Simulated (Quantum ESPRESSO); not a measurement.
# Counting the atoms in a cell of Ag₂HgI₄

Ag₂HgI₄ (space group I4̄2m, No. 121); a = 6.556 Å and c = 12.957 Å. This is the relaxed structure, by PBE in Quantum ESPRESSO.

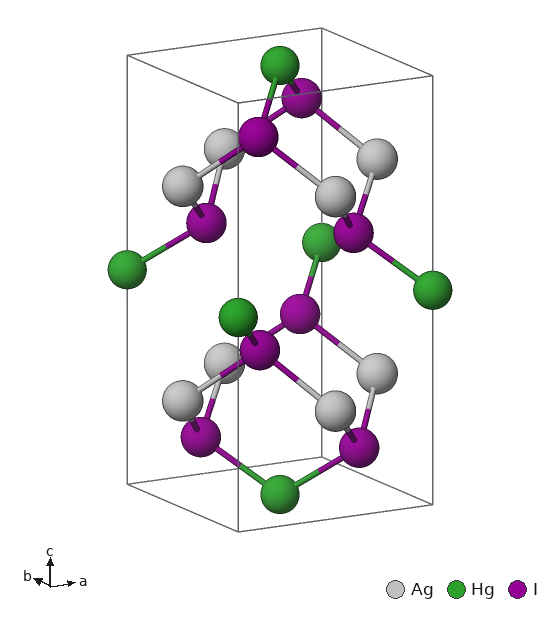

An atom on a face belongs half to this cell, one on an edge a quarter and one at a corner an eighth, since the neighbouring cells share it. That gives:

| element | place | drawn | share of each | atoms |
| --- | --- | --- | --- | --- |
| Ag | on a face | 8 | 1/2 | 4 |
| Hg | on an edge | 4 | 1/4 | 1 |
| Hg | on a face | 2 | 1/2 | 1 |
| I | inside | 8 | 1 | 8 |

So the cell holds 4 Ag, 2 Hg and 8 I, which is two formula units of Ag₂HgI₄.

Its volume is 556.93 Å³ and the atoms in it weigh 1847.89 u, so the density is 1847.89 × 1.6605 / 556.93 = 5.51 g/cm³.

The run says nothing on whether this crystal structure is the stable one.

The run (Quantum ESPRESSO's pw.x, cell relaxation, PBE, Ag2HgI4, 7 atoms, k-mesh 4×4×4, cutoff 612.3 eV) took 13 min on 4 MPI ranks of Arm Neoverse V1, shared host.

[This study's Quantum ESPRESSO runs used version 7.5.]
